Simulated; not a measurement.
## Mo6BrN3: geometry relaxation (part 1 of 3)

System: Mo6BrN3 (slab, 10 atoms in the cell).
Method: DFT PBE, scalar-relativistic, plane waves, PAW, no spin polarisation.

The structure derives from an entry of the Crystallography Open Database. The input holds or restrains some coordinates. Forces given for the steps count only the free coordinates. It belongs to a series of runs on one base structure; here: Br put at a hollow Mo-Mo site. Figures and captions count atoms from 1; the log counts them from 0 in places.

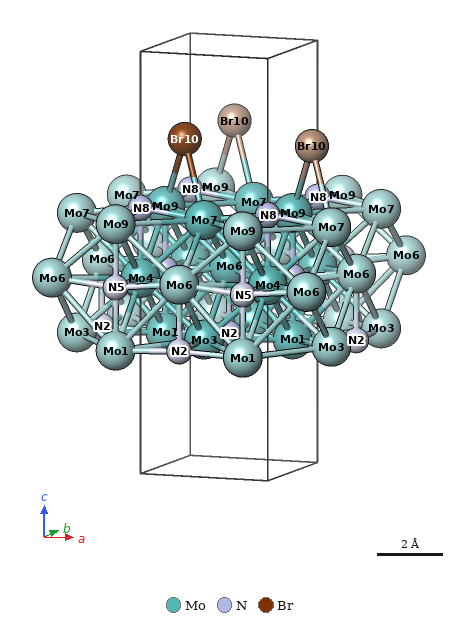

*The structure as given in the input (ball-and-stick view of the cell of the calculation, with the vacuum cut short, seen slightly off an axis; neighbours outside the cell are drawn fainter; atoms are numbered from 1 in the order of the input). An atom can appear more than once, as a periodic image.*

Summary:

- outcome: converged under the restraints of the input
- electrons treated: 106
- free energy: −33671.2576 eV
- work function, top face: 4.68 eV
- work function, bottom face: 4.07 eV
- Fermi energy: 2.809 eV
- gap on the k-point mesh: none (metallic)
- final volume: 419.48 Å³
- work function (upper face): 4.68 eV
- largest force (length of the vector) at the end, held atoms and coordinates included: 1.706 eV/Å
- hardware: 2 threads of Arm Neoverse V1, 24 GiB of memory available, shared host
- wall time: 5.4 min (CPU time 11 min)
- peak memory: 0.91 GiB

The input:
```yaml
crystal:
  lattice:
    - [4.2534411086, 0.0, 0.0]
    - [0.0, 4.2534411086, 0.0]
    - [0.0, 0.0, 23.1862380249]
  atoms:
    - { symbol: Mo, position: [0.0, 0.5, 0.3665967714] }
    - { symbol: "N", position: [0.5, 0.5, 0.3702958394] }
    - { symbol: Mo, position: [0.5, 0.0, 0.3739949074] }
    - { symbol: Mo, position: [0.0, 0.0, 0.452658103] }
    - { symbol: "N", position: [0.0, 0.5, 0.4522205401] }
    - { symbol: Mo, position: [0.5, 0.5, 0.460751761] }
    - { symbol: Mo, position: [0.5, 0.0, 0.5361762082] }
    - { symbol: "N", position: [0.0, 0.0, 0.5479316015] }
    - { symbol: Mo, position: [0.0, 0.5, 0.5381618751] }
    - { symbol: Br, position: [0.25, 0.25, 0.6376399879] }
basis:
  ecutwfc: 420
kpoints:
  mp_grid: { grid: [7, 7, 1] }
hamiltonian:
  xc: pbe
scf:
  occupations: { method: gaussian, width: 0.1 }
output:
  forces: true
  eigenvalues: true
relax:
  adjacent_minimum: "off"
  f_tol: 0.03
  max_steps: 70
  constraints: [{ sites: [0, 1, 2] }]
efield:
  axis: 3
  dipole_correction: true
  ramp_width: 0.04
```

Command:
```bash
dft run input.yaml --threads 2 --pin off --max-ram 5120MiB --backend cpu --events-out ev --progress --plain --runs-dir out
```

The program's output:
```
Engine: dft, aarch64-unknown-linux-gnu
Pseudopotentials: kind: paw
Pseudopotential: Mo, paw, valence charge 14, recommended cutoff 420 eV (normal), Mo.paw
Pseudopotential: N, paw, valence charge 5, recommended cutoff 420 eV (normal), N.paw
Pseudopotential: Br, paw, valence charge 7, recommended cutoff 420 eV (normal), Br.paw
Functional definition: PBE
  parameter kappa = 0.804
  parameter beta = 0.06672455060314922
  exchange = pbe_x(kappa = kappa, mu = beta*pi^2/3)
  correlation = pbe_c(beta = beta)
Crystal: 10 atoms, lattice volume = 419.480 Å³
Basis set: ecut = 420 eV, 8141 PW (Γ), exchange–correlation on 60×60×320 points (8 copies of the dense FFT grid, shifted against one another)
Bands: 64, of which v1, the nominal top of the filled ones, is band 53 counted from 1 (52 counted from 0)
Symmetry: 1 space group operations
Space group: P1 (ITA 1), of the structure as read, at distance tolerance 7.5e-5 Å
k-points: 25 of 49 (time reversal used)
Non-local potential: Mo, projectors of the file, l = 0: 3, l = 1: 2, l = 2: 2, l = 3: 1
Non-local potential: N, projectors of the file, l = 0: 2, l = 1: 2, l = 2: 1
Non-local potential: Br, projectors of the file, l = 0: 2, l = 1: 2, l = 2: 2
PAW form: soft (Blöchl's): semilocal exchange-correlation on the pseudo side does not see the compensation charge
PAW one-centre angular grid: Mo, 590 points (default); XC on 64 Gauss nodes
PAW one-centre angular grid: N, 110 points (default); XC on 64 Gauss nodes
PAW one-centre angular grid: Br, 110 points (default); XC on 64 Gauss nodes
Initial density: superposition of atomic densities (neutral atoms: chi_scale 0, normalization atom), corrected by the library's trained network
Initial wavefunctions: pseudopotential atomic-orbital guess
Functional: x = pbe(κ = 0.804, μ = 0.2195149727645171), c = pbe(β = 0.06672455060314922)
SCF iter   1: F=—  HF=-33670.626002 eV  |F-HF|=—  |Δ(HF+E_count)|=         —  Δρ=6.58e-3  dr2=9.92e-1  ethr=1.77e-3  p=-0.124 e·Å  D=-5.33e-2 V/Å  ΔV_dip=1.24 eV  dr2_dipole=1.33e-1  V_vac-E_F(+/−)=5.11/3.87 eV  ⟨swp⟩=9.4  Hψ=8347  notcnv=0
efield: sawtooth ramp at fractional position 0.9821 (placed from the atoms, in the widest stretch of the axis that holds none; the zero of the levels goes with the place), width 0.0400; the density the first Hamiltonian is built on has a dipole p = -0.124 e·Å; the dipole correction subtracts the counter field D = -5.33e-2 V/Å, which shifts the + side's vacuum level by +1.24 eV against the − side's; the planar-averaged density in the ramp window peaks in size at 2.9e-5 e/Å³
preconditioner: auto → LDOS  [metal: Δε(μ)=0.032 eV  Ē_g=6.535 eV  σ=0.100 eV  W_gap=0.18  n_scr=80 (ndim 8)  ℏωp=13.8 eV  f_vac=0.602  D(μ)=7.90/eV (n_scr^D=48)  β→1.0]
SCF iter   2: F=—  HF=-33670.595318 eV  |F-HF|=—  |Δ(HF+E_count)|=   3.07e-2  Δρ=2.98e-3  dr2=6.84e-2  ethr=9.36e-4  p=-0.155 e·Å  D=-6.67e-2 V/Å  ΔV_dip=1.55 eV  dr2_dipole=1.24e-3  V_vac-E_F(+/−)=5.49/3.94 eV  ⟨swp⟩=2.0  Hψ=2043  notcnv=0  defer=63
SCF iter   3: F=—  HF=-33670.592308 eV  |F-HF|=—  |Δ(HF+E_count)|=   3.01e-3  Δρ=1.08e-3  dr2=1.11e-2  ethr=6.46e-5  p=-0.142 e·Å  D=-6.13e-2 V/Å  ΔV_dip=1.42 eV  dr2_dipole=2.35e-3  V_vac-E_F(+/−)=5.42/4.00 eV  ⟨swp⟩=2.2  Hψ=2259  notcnv=0  defer=63
SCF iter   4: F=—  HF=-33670.592014 eV  |F-HF|=—  |Δ(HF+E_count)|=   2.94e-4  Δρ=5.82e-4  dr2=1.91e-3  ethr=1.05e-5  p=-0.139 e·Å  D=-5.99e-2 V/Å  ΔV_dip=1.39 eV  dr2_dipole=5.41e-5  V_vac-E_F(+/−)=5.41/4.03 eV  ⟨swp⟩=2.9  Hψ=2601  notcnv=0  defer=38
SCF iter   5: F=—  HF=-33670.591765 eV  |F-HF|=—  |Δ(HF+E_count)|=   2.49e-4  Δρ=1.12e-4  dr2=1.17e-4  ethr=1.81e-6  p=-0.137 e·Å  D=-5.92e-2 V/Å  ΔV_dip=1.37 eV  dr2_dipole=9.64e-6  V_vac-E_F(+/−)=5.42/4.04 eV  ⟨swp⟩=2.4  Hψ=2238  notcnv=0  defer=37
SCF iter   6: F=-33670.591759 eV  HF=-33670.591764 eV  |F-HF|=4.77e-6  |Δ(HF+E_count)|=   1.28e-6  Δρ=4.65e-5  dr2=2.00e-5  ethr=2.12e-8  p=-0.136 e·Å  D=-5.87e-2 V/Å  ΔV_dip=1.36 eV  dr2_dipole=1.07e-6  V_vac-E_F(+/−)=5.42/4.05 eV  ⟨swp⟩=13.1  Hψ=9139  notcnv=0
SCF 1 converged in 6 iterations: F = -33670.591759 eV  dr2 = 2.00e-5
  greatest PAW one-centre occupation: 0.998 electrons in one spin orbital (limit 2), on the Mo atom at site 5 (counted from 0), in its partial waves of l = 0
relax step   1: F+E_penalty+E_count = -33670.59175898 eV  Δ(F+E_penalty+E_count) = +0.000e0 eV  max|allowed force component| = 2.181e0 eV/Å  Δτ_max = 0.0000 Å  (6 SCF iters, dr2 threshold 2.25e-5 eV, accepted)
Initial density: handed on by an earlier stage of this run
Initial wavefunctions: those handed on with the density
iter 1 solved again at ethr=2.39e-4 eV; its pass at ethr=3.10e-3 eV (dr2=2.54e-1 eV) is discarded
SCF iter   1: F=—  HF=-33671.110273 eV  |F-HF|=—  |Δ(HF+E_count)|=         —  Δρ=7.00e-3  dr2=2.19e-1  ethr=2.39e-4  p=-0.136 e·Å  D=-5.87e-2 V/Å  ΔV_dip=1.36 eV  dr2_dipole=2.80e-2  V_vac-E_F(+/−)=5.40/4.04 eV  ⟨swp⟩=2.0  Hψ=5989  notcnv=0  defer=58
efield: sawtooth ramp at fractional position 0.9821 (handed on by an earlier solve), width 0.0400; the density the first Hamiltonian is built on has a dipole p = -0.136 e·Å; the dipole correction subtracts the counter field D = -5.87e-2 V/Å, which shifts the + side's vacuum level by +1.36 eV against the − side's; the planar-averaged density in the ramp window peaks in size at 1.8e-6 e/Å³
preconditioner: auto → LDOS  [metal: Δε(μ)=0.008 eV  Ē_g=6.555 eV  σ=0.100 eV  W_gap=0.04  n_scr=80 (ndim 8)  ℏωp=13.8 eV  f_vac=0.601  D(μ)=8.05/eV (n_scr^D=48)  β→1.0]
SCF iter   2: F=—  HF=-33671.099752 eV  |F-HF|=—  |Δ(HF+E_count)|=   1.05e-2  Δρ=4.22e-3  dr2=8.52e-2  ethr=2.07e-4  p=-0.115 e·Å  D=-4.96e-2 V/Å  ΔV_dip=1.15 eV  dr2_dipole=1.42e-4  V_vac-E_F(+/−)=5.19/4.04 eV  ⟨swp⟩=2.4  Hψ=2994  notcnv=0  defer=58
SCF iter   3: F=—  HF=-33671.082508 eV  |F-HF|=—  |Δ(HF+E_count)|=   1.72e-2  Δρ=1.83e-3  dr2=1.65e-2  ethr=8.04e-5  p=-0.119 e·Å  D=-5.14e-2 V/Å  ΔV_dip=1.19 eV  dr2_dipole=1.14e-8  V_vac-E_F(+/−)=5.25/4.05 eV  ⟨swp⟩=3.0  Hψ=3099  notcnv=0  defer=58
SCF iter   4: F=—  HF=-33671.079756 eV  |F-HF|=—  |Δ(HF+E_count)|=   2.75e-3  Δρ=3.47e-4  dr2=6.41e-4  ethr=1.56e-5  p=-0.119 e·Å  D=-5.13e-2 V/Å  ΔV_dip=1.19 eV  dr2_dipole=4.99e-5  V_vac-E_F(+/−)=5.25/4.06 eV  ⟨swp⟩=2.4  Hψ=2399  notcnv=0  defer=58
SCF iter   5: F=-33671.079680 eV  HF=-33671.079689 eV  |F-HF|=9.28e-6  |Δ(HF+E_count)|=   6.68e-5  Δρ=8.55e-5  dr2=3.68e-5  ethr=9.43e-8  p=-0.118 e·Å  D=-5.11e-2 V/Å  ΔV_dip=1.18 eV  dr2_dipole=6.05e-6  V_vac-E_F(+/−)=5.24/4.06 eV  ⟨swp⟩=16.0  Hψ=10154  notcnv=0
SCF 2 converged in 5 iterations: F = -33671.079680 eV  dr2 = 3.68e-5
  greatest PAW one-centre occupation: 0.998 electrons in one spin orbital (limit 2), on the Mo atom at site 2 (counted from 0), in its partial waves of l = 0
relax step   2: F+E_penalty+E_count = -33671.07967975 eV  Δ(F+E_penalty+E_count) = -4.879e-1 eV  max|allowed force component| = 4.232e-1 eV/Å  Δτ_max = 0.1947 Å  (5 SCF iters, dr2 threshold 1.00e-4 eV, accepted)
SCF iter   1: F=—  HF=-33671.217348 eV  |F-HF|=—  |Δ(HF+E_count)|=         —  Δρ=3.92e-3  dr2=1.75e-1  ethr=1.19e-3  p=-0.118 e·Å  D=-5.11e-2 V/Å  ΔV_dip=1.18 eV  dr2_dipole=5.97e-2  V_vac-E_F(+/−)=5.23/4.05 eV  ⟨swp⟩=5.0  Hψ=3975  notcnv=0  defer=59
efield: sawtooth ramp at fractional position 0.9821 (handed on by an earlier solve), width 0.0400; the density the first Hamiltonian is built on has a dipole p = -0.118 e·Å; the dipole correction subtracts the counter field D = -5.11e-2 V/Å, which shifts the + side's vacuum level by +1.18 eV against the − side's; the planar-averaged density in the ramp window peaks in size at 1.7e-6 e/Å³
preconditioner: auto → LDOS  [metal: Δε(μ)=0.021 eV  Ē_g=6.593 eV  σ=0.100 eV  W_gap=0.12  n_scr=80 (ndim 8)  ℏωp=13.8 eV  f_vac=0.604  D(μ)=7.83/eV (n_scr^D=48)  β→1.0]
SCF iter   2: F=—  HF=-33671.203579 eV  |F-HF|=—  |Δ(HF+E_count)|=   1.38e-2  Δρ=2.08e-3  dr2=2.69e-2  ethr=1.65e-4  p=-0.068 e·Å  D=-2.94e-2 V/Å  ΔV_dip=0.68 eV  dr2_dipole=3.98e-3  V_vac-E_F(+/−)=4.75/4.06 eV  ⟨swp⟩=2.0  Hψ=2665  notcnv=0  defer=59
SCF iter   3: F=—  HF=-33671.197714 eV  |F-HF|=—  |Δ(HF+E_count)|=   5.86e-3  Δρ=6.37e-4  dr2=3.23e-3  ethr=2.54e-5  p=-0.085 e·Å  D=-3.65e-2 V/Å  ΔV_dip=0.85 eV  dr2_dipole=2.51e-6  V_vac-E_F(+/−)=4.91/4.07 eV  ⟨swp⟩=3.1  Hψ=3006  notcnv=0  defer=59
SCF iter   4: F=—  HF=-33671.197344 eV  |F-HF|=—  |Δ(HF+E_count)|=   3.70e-4  Δρ=2.32e-4  dr2=3.10e-4  ethr=3.04e-6  p=-0.081 e·Å  D=-3.48e-2 V/Å  ΔV_dip=0.81 eV  dr2_dipole=7.50e-6  V_vac-E_F(+/−)=4.87/4.07 eV  ⟨swp⟩=2.0  Hψ=2267  notcnv=0  defer=59
SCF iter   5: F=—  HF=-33671.197334 eV  |F-HF|=—  |Δ(HF+E_count)|=   1.02e-5  Δρ=1.05e-4  dr2=8.81e-5  ethr=2.92e-7  p=-0.081 e·Å  D=-3.48e-2 V/Å  ΔV_dip=0.81 eV  dr2_dipole=7.40e-6  V_vac-E_F(+/−)=4.87/4.07 eV  ⟨swp⟩=3.0  Hψ=2816  notcnv=0  defer=59
SCF iter   6: F=—  HF=-33671.197336 eV  |F-HF|=—  |Δ(HF+E_count)|=   2.05e-6  Δρ=4.33e-5  dr2=1.80e-5  ethr=8.31e-8  p=-0.081 e·Å  D=-3.48e-2 V/Å  ΔV_dip=0.81 eV  dr2_dipole=1.46e-6  V_vac-E_F(+/−)=4.87/4.07 eV  ⟨swp⟩=2.1  Hψ=2004  notcnv=0  defer=59
SCF iter   7: F=-33671.197338 eV  HF=-33671.197338 eV  |F-HF|=5.24e-8  |Δ(HF+E_count)|=   2.20e-6  Δρ=1.25e-5  dr2=9.13e-7  ethr=1.06e-8  p=-0.080 e·Å  D=-3.47e-2 V/Å  ΔV_dip=0.80 eV  dr2_dipole=6.75e-8  V_vac-E_F(+/−)=4.87/4.07 eV  ⟨swp⟩=16.2  Hψ=7727  notcnv=0
SCF 3 converged in 7 iterations: F = -33671.197338 eV  dr2 = 9.13e-7
relax step   3: F+E_penalty+E_count = -33671.19733835 eV  Δ(F+E_penalty+E_count) = -1.177e-1 eV  max|allowed force component| = 2.559e-1 eV/Å  Δτ_max = 0.1949 Å  (7 SCF iters, dr2 threshold 1.12e-5 eV, accepted)
SCF iter   1: F=—  HF=-33671.246755 eV  |F-HF|=—  |Δ(HF+E_count)|=         —  Δρ=3.28e-3  dr2=8.41e-2  ethr=1.55e-3  p=-0.080 e·Å  D=-3.47e-2 V/Å  ΔV_dip=0.80 eV  dr2_dipole=2.15e-2  V_vac-E_F(+/−)=4.86/4.06 eV  ⟨swp⟩=4.7  Hψ=3843  notcnv=0  defer=62
efield: sawtooth ramp at fractional position 0.9821 (handed on by an earlier solve), width 0.0400; the density the first Hamiltonian is built on has a dipole p = -0.080 e·Å; the dipole correction subtracts the counter field D = -3.47e-2 V/Å, which shifts the + side's vacuum level by +0.80 eV against the − side's; the planar-averaged density in the ramp window peaks in size at 7.0e-7 e/Å³
preconditioner: auto → LDOS  [metal: Δε(μ)=0.026 eV  Ē_g=6.632 eV  σ=0.100 eV  W_gap=0.14  n_scr=80 (ndim 8)  ℏωp=13.8 eV  f_vac=0.605  D(μ)=7.86/eV (n_scr^D=48)  β→1.0]
SCF iter   2: F=—  HF=-33671.242963 eV  |F-HF|=—  |Δ(HF+E_count)|=   3.79e-3  Δρ=1.41e-3  dr2=1.23e-2  ethr=7.93e-5  p=-0.066 e·Å  D=-2.83e-2 V/Å  ΔV_dip=0.66 eV  dr2_dipole=1.45e-3  V_vac-E_F(+/−)=4.73/4.08 eV  ⟨swp⟩=2.2  Hψ=2759  notcnv=0  defer=62
SCF iter   3: F=—  HF=-33671.240618 eV  |F-HF|=—  |Δ(HF+E_count)|=   2.34e-3  Δρ=4.47e-4  dr2=1.11e-3  ethr=1.16e-5  p=-0.069 e·Å  D=-2.98e-2 V/Å  ΔV_dip=0.69 eV  dr2_dipole=6.95e-7  V_vac-E_F(+/−)=4.76/4.07 eV  ⟨swp⟩=3.0  Hψ=3206  notcnv=0  defer=62
SCF iter   4: F=—  HF=-33671.240394 eV  |F-HF|=—  |Δ(HF+E_count)|=   2.24e-4  Δρ=1.04e-4  dr2=8.93e-5  ethr=1.04e-6  p=-0.068 e·Å  D=-2.95e-2 V/Å  ΔV_dip=0.68 eV  dr2_dipole=7.23e-6  V_vac-E_F(+/−)=4.76/4.07 eV  ⟨swp⟩=2.8  Hψ=2988  notcnv=0  defer=62
SCF iter   5: F=—  HF=-33671.240398 eV  |F-HF|=—  |Δ(HF+E_count)|=   3.58e-6  Δρ=5.00e-5  dr2=1.59e-5  ethr=8.42e-8  p=-0.068 e·Å  D=-2.95e-2 V/Å  ΔV_dip=0.68 eV  dr2_dipole=7.77e-7  V_vac-E_F(+/−)=4.76/4.07 eV  ⟨swp⟩=3.2  Hψ=3116  notcnv=0  defer=62
SCF iter   6: F=-33671.240399 eV  HF=-33671.240400 eV  |F-HF|=8.61e-7  |Δ(HF+E_count)|=   2.47e-6  Δρ=1.78e-5  dr2=2.31e-6  ethr=3.86e-9  p=-0.068 e·Å  D=-2.94e-2 V/Å  ΔV_dip=0.68 eV  dr2_dipole=2.22e-7  V_vac-E_F(+/−)=4.76/4.07 eV  ⟨swp⟩=15.6  Hψ=8162  notcnv=0
SCF 4 converged in 6 iterations: F = -33671.240399 eV  dr2 = 2.31e-6
relax step   4: F+E_penalty+E_count = -33671.24039939 eV  Δ(F+E_penalty+E_count) = -4.306e-2 eV  max|allowed force component| = 2.086e-1 eV/Å  Δτ_max = 0.1938 Å  (6 SCF iters, dr2 threshold 4.09e-6 eV, accepted)
```
